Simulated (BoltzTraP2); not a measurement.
# GaP: Seebeck coefficient across the gap

GaP in the cubic space group F4̄3m, with a = 5.451 Å. Bands from the unnamed code with LDA, interpolated and summed by BoltzTraP2 with a constant relaxation time.

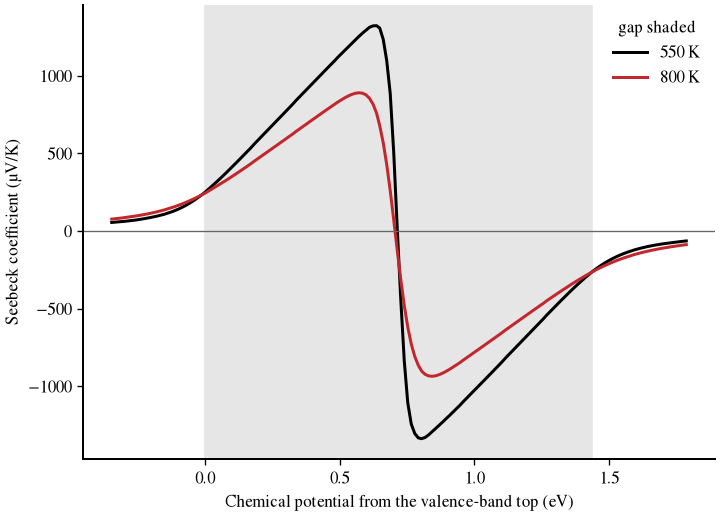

At 550 K S reaches 1322 µV/K on the hole side of the gap and −1338 µV/K on the electron side. It passes through zero at 0.71 eV, where the parts of holes and electrons cancel, close to the middle of the gap. The rule of Goldsmid and Sharp, E_g ≈ 2e|S|T at the largest |S|, gives 1.47 eV; the gap of these bands is 1.44 eV. LDA tends to make gaps too small, and the peaks with them.

Unless a measurement is named, the values are calculated.

Wall times in the study that this comes from, which may hold more runs than are used here (LDA, GaP, 2 atoms), all on 4 threads of Arm Neoverse V2, shared host:

| program | run | k-mesh | cutoff | dense mesh | wall time |
| --- | --- | --- | --- | --- | --- |
| unnamed code | SCF | 8×8×8 | 420 eV | – | 0.64 s |
| unnamed code | SCF, dense-mesh levels and bands, from a saved state | 8×8×8 | 420 eV | 20×20×20 | 3.1 s |
| BoltzTraP2 | BoltzTraP2 interpolation and integration | – | – | 20×20×20 | 6.5 s |
